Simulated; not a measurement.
# Single-point calculation, with input and output: Al2Cu

The run: single-point calculation of Al2Cu (Fm-3m, 3 atoms in the cell). Method and program: DFT, PBEsol, plane waves, PAW, no spin polarisation.

The structure derives from a Materials Project entry. Some settings of this run were made unusual or wrong on purpose.

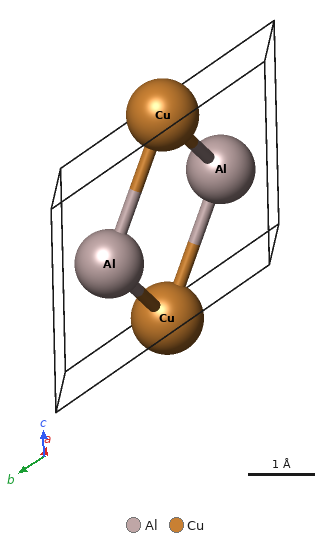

The structure (ball-and-stick view of the cell of the calculation, seen at an oblique angle). Near neighbours in the crystal (not all of them lie inside the picture): Al has 4 Cu at 2.46 Å; Cu has 8 Al at 2.46 Å.

Input
```yaml
crystal:
  lattice:
    - [-2.0114811924, 2.0114811924, 2.844667675]
    - [2.0114811924, -2.0114811924, 2.844667675]
    - [2.0114811924, 2.0114811924, -2.844667675]
  atoms:
    - { symbol: Al, position: [0.75, 0.25, 0.5] }
    - { symbol: Al, position: [0.25, 0.75, 0.5] }
    - { symbol: Cu, position: [0.5, 0.5, 0.0] }
basis:
  ecutwfc: 420
kpoints:
  mp_grid: { grid: [14, 14, 14] }
hamiltonian:
  xc: pbesol
scf:
  occupations: { method: fermi_dirac, width: 5.0 }
  max_iter: 50
output:
  forces: true
  eigenvalues: true
  stress: true
```

Run on 1 thread of Intel Xeon @ 2.90GHz (Ice Lake), 32 GiB of memory available, shared host.

Command:
```bash
dft run input.yaml --threads 1 --pin off --max-ram 3072MiB --backend cpu --events-out ev --progress --plain --runs-dir out
```

Output
```
Warning: crystal.lattice, of which some number shows no typed digit to judge by, misses the space group found at crystal.symmetry.tolerance 1.0e-5 by more than rounding, which is why this is a warning: the operation that it misses by the most changes a squared length by the fraction 2.60e-6, and from 1e-6 on that is taken for a strain and not for rounding. The run uses the lattice that is a stretch of the typed one, with no rotation, onto the one that keeps every operation to a double's rounding (on a very oblique basis the stretch itself rounds by more); the deck's lattice vector that moved farthest moved by 2.75e-6 Å. To run the lattice as typed, set crystal.symmetry.tolerance under 2.59e-6, the least fraction by which an operation that the lattice misses changes a squared length (the same key also sets how far an atom may lie from its image, so lowering it can lose operations that the atoms keep only within it), or set crystal.symmetry.detect: false (a key that needs symmetry detection or time reversal refuses this as the deck is read). crystal.lattice made exact, in Å and degrees: [[-2.011482062671933, 2.011482062671933, 2.8446652135008557], [2.011482062671933, -2.011482062671933, 2.8446652135008557], [2.011482062671933, 2.011482062671933, -2.8446652135008557]]. Pasted over the deck's crystal.lattice, beside positions in fractional coordinates, it runs the same cell (given as lengths and angles, that cell in the form's own orientation, a rigid turn of the misfit's size from the one run here, for which a checkpoint.post_process_only pass over this run's state can be refused: where this run relaxes nothing, give such a pass this deck's own crystal.lattice, as typed; behind a relaxation, as crystal.lattice, the state's own cell, identity.cell in its checkpoint.json), and a matrix so pasted ends this notice, except on a very skew basis of the lattice, where the rounding of the pasted numbers themselves can read as a misfit: the cell is then moved again, and that move is told again. The lattice as run is in this notice's lattice.as_run_ang field (Run.prep()["deck_notices"] in Python, the deck_notice line of an events file, deck_notices of dft run --dry-run=json, or deck_notices in record.json in the deck's checkpoint.write directory).
band count auto-derived: 96 (N_el = 25.0; filled up to band 13; 17 by the electrons, moments and atoms)
Engine: dft, x86_64-unknown-linux-gnu
Pseudopotentials: kind: paw
Pseudopotential: Al, paw, valence charge 3, recommended cutoff 420 eV (normal), Al.paw
Pseudopotential: Cu, paw, valence charge 19, recommended cutoff 420 eV (normal), Cu.paw
Functional definition: PBEsol
  exchange = pbesol_x
  correlation = pbesol_c
Crystal: 3 atoms, lattice volume = 46.039 Å³
Basis set: ecut = 420 eV, 893 PW (Γ), exchange–correlation on 54×54×54 points (8 copies of the dense FFT grid, shifted against one another)
Bands: 96, of which v1, the nominal top of the filled ones, is band 13 counted from 1 (12 counted from 0)
Symmetry: 48 space group operations
Space group: Fm-3m (ITA 225), of the structure as read, at distance tolerance 3.6e-5 Å
k-points: 104 of 2744
Non-local potential: Al, projectors of the file, l = 0: 2, l = 1: 2, l = 2: 1
Non-local potential: Cu, projectors of the file, l = 0: 3, l = 1: 2, l = 2: 3, l = 3: 1
PAW form: soft (Blöchl's): semilocal exchange-correlation on the pseudo side does not see the compensation charge
PAW frozen core: Al, regenerated for the run's functional, and the local potential with it (the file was generated under x = pbe(κ = 0.804, μ = 0.2195149727645171), c = pbe(β = 0.06672455060314922))
PAW frozen core: Cu, regenerated for the run's functional, and the local potential with it (the file was generated under x = pbe(κ = 0.804, μ = 0.2195149727645171), c = pbe(β = 0.06672455060314922))
PAW one-centre angular grid: Al, 110 points (default); XC on 64 Gauss nodes
PAW one-centre angular grid: Cu, 590 points (default); XC on 64 Gauss nodes
Initial density: superposition of atomic densities (neutral atoms: chi_scale 0, normalization atom), corrected by the library's trained network
Initial wavefunctions: pseudopotential atomic-orbital guess
Functional: x = pbesol(κ = 0.804, μ = 0.12345679012345678), c = pbesol(β = 0.046)
SCF iter   1: F=—  HF=-7695.671755 eV  |F-HF|=—  |Δ(HF+E_count)|=         —  Δρ=3.36e-1  dr2=4.57e1  ethr=1.77e-3  ⟨swp⟩=6.1  Hψ=44678  notcnv=0
preconditioner: auto → Kerker (q_TF=auto, 2.464 Å⁻¹)  [metal: Δε(μ)=0.041 eV  Ē_g=46.941 eV  σ=5.000 eV  W_gap=0.00  n_scr=14 (ndim 8)  ℏωp=22.6 eV  f_vac=0.001  D(μ)=1.39/eV (n_scr^D=14)]
SCF iter   2: F=—  HF=-7691.159137 eV  |F-HF|=—  |Δ(HF+E_count)|=    4.51e0  Δρ=1.50e-1  dr2=1.16e1  ethr=1.77e-3  ⟨swp⟩=2.0  Hψ=12662  notcnv=0
SCF iter   3: F=—  HF=-7689.240825 eV  |F-HF|=—  |Δ(HF+E_count)|=    1.92e0  Δρ=4.68e-2  dr2=1.36e0  ethr=1.77e-3  ⟨swp⟩=1.0  Hψ=11545  notcnv=0
SCF iter   4: F=—  HF=-7689.021756 eV  |F-HF|=—  |Δ(HF+E_count)|=   2.19e-1  Δρ=7.47e-3  dr2=5.63e-2  ethr=1.77e-3  ⟨swp⟩=1.2  Hψ=11647  notcnv=0
SCF iter   5: F=—  HF=-7689.014694 eV  |F-HF|=—  |Δ(HF+E_count)|=   7.06e-3  Δρ=1.72e-3  dr2=1.59e-3  ethr=2.25e-4  ⟨swp⟩=1.9  Hψ=12002  notcnv=0
SCF iter   6: F=—  HF=-7689.014468 eV  |F-HF|=—  |Δ(HF+E_count)|=   2.25e-4  Δρ=4.78e-4  dr2=1.68e-4  ethr=6.37e-6  ⟨swp⟩=2.1  Hψ=11755  notcnv=0
SCF iter   7: F=—  HF=-7689.014422 eV  |F-HF|=—  |Δ(HF+E_count)|=   4.62e-5  Δρ=1.01e-4  dr2=8.36e-6  ethr=6.72e-7  ⟨swp⟩=2.0  Hψ=11465  notcnv=0
SCF iter   8: F=—  HF=-7689.014427 eV  |F-HF|=—  |Δ(HF+E_count)|=   4.50e-6  Δρ=2.13e-5  dr2=2.21e-7  ethr=3.34e-8  ⟨swp⟩=2.5  Hψ=12542  notcnv=0
SCF iter   9: F=-7689.014426 eV  HF=-7689.014426 eV  |F-HF|=8.83e-10  |Δ(HF+E_count)|=   7.53e-7  Δρ=2.57e-6  dr2=2.46e-9  ethr=4.00e-10  ⟨swp⟩=9.3  Hψ=45747  notcnv=0
SCF 1 converged in 9 iterations: F = -7689.014426 eV  dr2 = 2.46e-9
  greatest PAW one-centre occupation: 1.000 electrons in one spin orbital (limit 2), on the Cu atom at site 2 (counted from 0), in its partial waves of l = 0
```

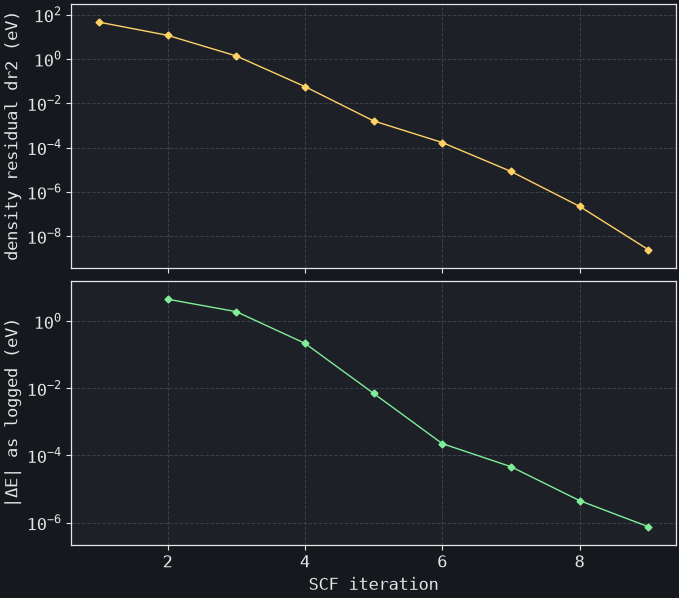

Convergence of the self-consistent field: density residual dr2 and size of the energy change against the SCF iteration. The residual falls at every step.

```
SCF converged after 9 iterations
Free energy (F): -7689.014426 eV
Harris-Foulkes:  -7689.014426 eV  (|F-HF|=8.83e-10)
Internal energy: -7593.301378 eV  (E = F + TS)
E sigma→0 (E₀):  -7641.157902 eV
Entropy (-TS):   -95.713048 eV (-31904.349 meV/atom)
Fermi energy:    8.543330 eV
--- Per-component energies (eV) ---
  E_band       = -543.299063
  E_kinetic    = 375.257226
  E_local      = -5705.896956  (includes V_loc(G=0)·N_el)
  E_nonlocal   = 371.268833
  E_hartree    = 2486.990927
  E_xc         = -170.629927
  E_vxc        = -177.244332  (∫ρ·V_xc dr)
  E_paw        = -2495.323691  (= ΣΔE_a)
  E_vpaw       = -380.662266  (= ΣTr[D̂ρ^β])
  E_aug_tail   = 0.000230  (compensation charges beyond the density's cutoff)
  E_ewald      = -2455.212502
  E_core_change = 0.244480  (= ΣΔE_core)
  E_smearing   = -95.713048  (= −TS)
  E_closure    = 0.000000  (closes the sum)
  Σ components = -7689.014426   (vs F -7689.014426, Δ=0.00e0)
--- Forces (eV/Å), atoms counted from 1 ---
  atom   1  Al    -0.00000000    -0.00000000    -0.00000000
  atom   2  Al     0.00000000    -0.00000000    -0.00000000
  atom   3  Cu     0.00000000     0.00000000    -0.00000000
  max |Σ_I F_I| component: 1.37e-18 eV/Å
--- Stress (GPa, compression-positive) ---
      101.115270      -0.000000       0.000000
       -0.000000     101.115270       0.000000
        0.000000       0.000000     101.115270
  P = ⅓ Tr σ = 101.1153 GPa (1011.153 kbar)
--- Band table (eV; the first three rows and the last of 104) ---
  k-point 0: bands = ["-110.4610", "-67.8251", "-67.8251", "-67.8251", "-1.0740", "-0.1903", "-0.1903", "-0.1903", "0.0430", "0.0430", "11.6561", "11.6561", "11.6561", "12.2389", "12.2389", "12.2389", "14.6631", "16.4821", "16.9224", "16.9224", "17.1497", "17.1497", "17.1497", "23.2939", "30.9700", "30.9700", "30.9700", "34.8151", "34.8151", "34.8151", "35.1658", "35.1658", "35.2935", "35.2935", "35.2935", "37.8820", "37.8820", "42.3739", "42.3739", "42.3739", "47.4984", "47.4984", "47.4984", "47.8275", "48.5531", "48.5531", "48.5531", "48.8853", "48.8853", "48.8853", "49.4367", "49.4367", "49.4367", "49.5324", "50.7080", "50.7080", "50.7080", "52.3281", "52.3281", "52.5031", "52.5031", "52.5031", "54.9145", "54.9145", "54.9145", "57.5332", "62.0356", "62.0356", "63.3150", "64.0541", "70.8567", "70.8567", "70.8567", "74.6008", "74.6008", "74.6008", "76.8136", "78.7793", "78.7793", "78.7793", "78.9910", "78.9910", "78.9910", "80.1476", "80.1477", "82.9497", "82.9497", "82.9497", "83.4426", "83.4426", "85.2794", "85.2794", "86.3653", "86.3653", "86.3653", "87.1234"]
  k-point 1: bands = ["-110.4610", "-67.8251", "-67.8251", "-67.8251", "-0.9818", "-0.1960", "-0.1835", "-0.1835", "0.0394", "0.0459", "10.7667", "10.7667", "11.2528", "11.8633", "13.2535", "13.2535", "15.1894", "15.2883", "16.9696", "16.9886", "17.2742", "17.2742", "18.7148", "23.6868", "30.0264", "30.0264", "31.0149", "32.6386", "33.8407", "35.1260", "35.1260", "36.1002", "36.1002", "36.5054", "37.2377", "37.5296", "37.8025", "41.5689", "41.5689", "42.3038", "46.3803", "46.3803", "47.1395", "47.2609", "48.0328", "48.0328", "48.2446", "48.2446", "48.3525", "49.0514", "49.1178", "49.1450", "50.1578", "50.4743", "50.4743", "51.9316", "51.9316", "52.7324", "52.7324", "52.8219", "53.1558", "53.7058", "55.1126", "56.1733", "56.1733", "58.2897", "61.0620", "62.0544", "63.6326", "64.5770", "70.6206", "70.8096", "70.8096", "73.9376", "73.9376", "74.5418", "76.5671", "76.5672", "77.5497", "77.5973", "77.8867", "78.5245", "80.0041", "80.2550", "80.2550", "82.6873", "82.8269", "82.8269", "83.2453", "83.3687", "84.7886", "84.7886", "85.2479", "85.2479", "85.6704", "85.7401"]
  k-point 2: bands = ["-110.4610", "-67.8251", "-67.8251", "-67.8251", "-0.7081", "-0.2121", "-0.1641", "-0.1641", "0.0317", "0.0540", "9.7829", "9.7829", "10.2735", "11.1790", "13.7338", "14.5930", "14.5930", "16.3236", "17.1853", "17.6686", "17.6686", "18.1304", "20.0941", "24.8869", "28.3153", "28.3153", "30.4981", "31.1421", "32.3954", "35.4025", "35.4025", "35.6910", "37.5926", "37.6551", "37.7138", "37.7138", "39.8089", "39.8089", "40.2307", "42.0923", "44.5636", "45.1130", "45.1130", "45.5234", "47.0738", "47.0738", "48.1078", "48.1078", "48.5036", "49.0963", "49.7857", "49.8961", "50.0519", "50.0519", "50.3462", "52.8667", "53.3219", "53.3219", "53.9652", "54.9925", "55.8650", "55.8650", "56.9473", "58.5094", "58.5094", "58.5354", "60.5784", "62.1010", "64.4995", "65.9532", "70.1851", "70.4708", "70.4708", "72.4243", "72.4243", "73.9685", "73.9685", "74.0868", "74.4414", "74.9180", "77.7112", "78.9658", "79.3728", "79.3728", "79.8053", "80.6212", "81.4669", "81.4669", "81.5563", "82.5876", "82.5876", "82.9096", "83.2370", "85.5442", "85.5442", "86.0264"]
  k-point 103: bands = ["-110.4610", "-67.8251", "-67.8251", "-67.8251", "-0.2016", "-0.1931", "-0.0414", "-0.0284", "0.0617", "3.3314", "4.5254", "5.0359", "6.5384", "13.3544", "13.5614", "14.7646", "15.3043", "19.9246", "21.1152", "21.3041", "21.9668", "23.6294", "23.8204", "25.7347", "25.7649", "27.5902", "28.1274", "29.3577", "29.7679", "31.5906", "32.0233", "32.1262", "32.6356", "32.8425", "33.1892", "34.3354", "36.2956", "40.1054", "40.3388", "42.4493", "42.6664", "44.8065", "45.8080", "46.2344", "46.3660", "48.3965", "48.6645", "48.9683", "49.3185", "51.2516", "51.5390", "52.3261", "53.7186", "54.0162", "54.5012", "55.1752", "55.5038", "57.9586", "58.0866", "58.8548", "59.3134", "60.5845", "61.2689", "62.1144", "62.7968", "63.2585", "63.4837", "63.5362", "64.6587", "66.2929", "66.3432", "67.2857", "68.1833", "69.0217", "69.2139", "70.4253", "71.1713", "71.5560", "71.9638", "72.2345", "73.0952", "75.1362", "75.3038", "76.7443", "76.9042", "77.0599", "78.1933", "79.0067", "79.3445", "79.6954", "80.1475", "80.4578", "81.0969", "81.9899", "82.6100", "83.5022"]
```

What the run reported

```json
{"quantity": "outcome", "value": "converged"}
{"quantity": "space group (tolerance 0.01 Å)", "value": "Fm-3m (225)"}
{"quantity": "electrons treated", "value": "25"}
{"quantity": "free energy", "value": "−7689.0144 eV"}
{"quantity": "Fermi energy", "value": "8.543 eV"}
{"quantity": "gap on the k-point mesh", "value": "none (metallic)"}
{"quantity": "pressure", "value": "101.12 GPa"}
{"quantity": "largest force (length of the vector)", "value": "under 0.001 eV/Å"}
{"quantity": "wall time", "value": "21 s"}
{"quantity": "peak memory", "value": "0.62 GiB"}
```

What went wrong

This input holds a deliberate fault: a smearing of electronvolts (`scf.occupations`). So wide a smearing fills empty bands and washes out gaps and moments. The run converged all the same; its numbers are those of the faulty input and shouldn't be used. Results for this metal are sensitive to the k-point mesh. The program warns: the structure was made exactly symmetric.
